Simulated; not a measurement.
# Li₂Se: infrared and Raman lines

Li₂Se (space group Fm3̄m, No. 225), a = 5.838 Å. Zone-centre modes computed with LDA by linear response (a plane-wave cutoff of 1061 eV and 8 × 8 × 8 k-points). Each line is drawn with a width of 10 cm⁻¹, chosen for the plot; the lines are those of transverse modes, and the longitudinal ones of polar modes lie higher.

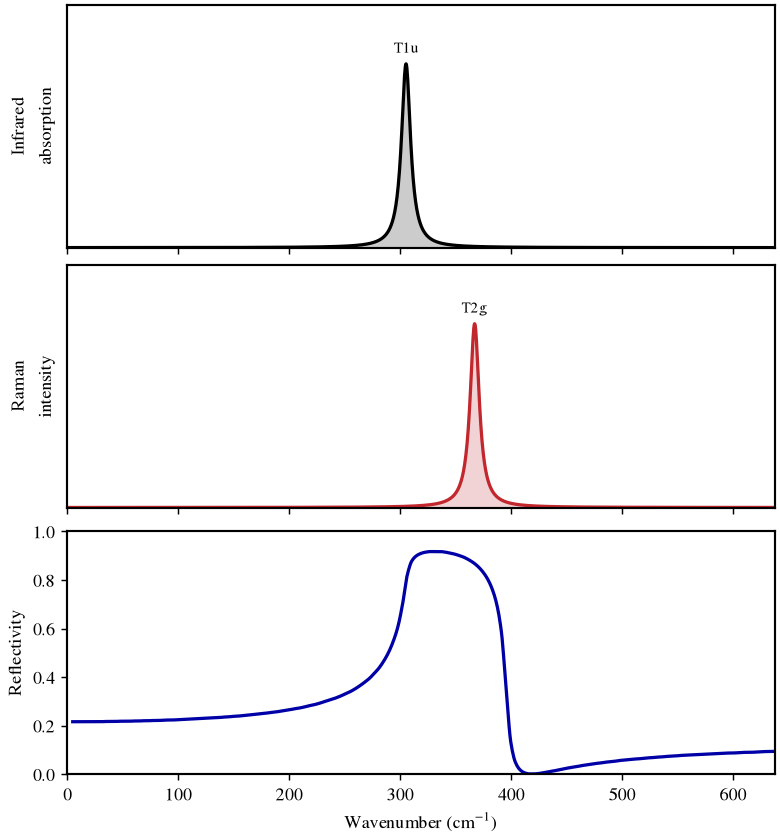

The primitive cell has three atoms, so there are 6 optical modes at the zone centre; they fall on two frequencies. Only the T1u mode at 305.5 cm⁻¹ shows in the infrared spectrum. Only the T2g mode at 367.4 cm⁻¹ shows in the Raman spectrum. The crystal has a centre of inversion, so no mode shows in both spectra. The vibrations raise the dielectric constant from 4.45 (electrons alone) to 7.48. By the Lyddane–Sachs–Teller relation the longitudinal partner of the single infrared mode then lies at 396 cm⁻¹. More than 80 % of the light is reflected from about 305 to 380 cm⁻¹: the reststrahlen band. The reflectivity treats each mode as an oscillator whose damping is assumed to be 2 % of its frequency.

| frequency (cm⁻¹) | modes | symmetry | infrared (strongest = 100) | Raman (strongest = 100) |
| --- | --- | --- | --- | --- |
| 305.5 | 3 | T1u | 100 | 0 |
| 367.4 | 3 | T2g | 0 | 100 |

The run (DFPT phonons and Raman tensors, LDA, Li2Se, 3 atoms, k-mesh 8×8×8, cutoff 1061.2 eV) took 2 min on 4 threads of Arm Neoverse V2, shared host.
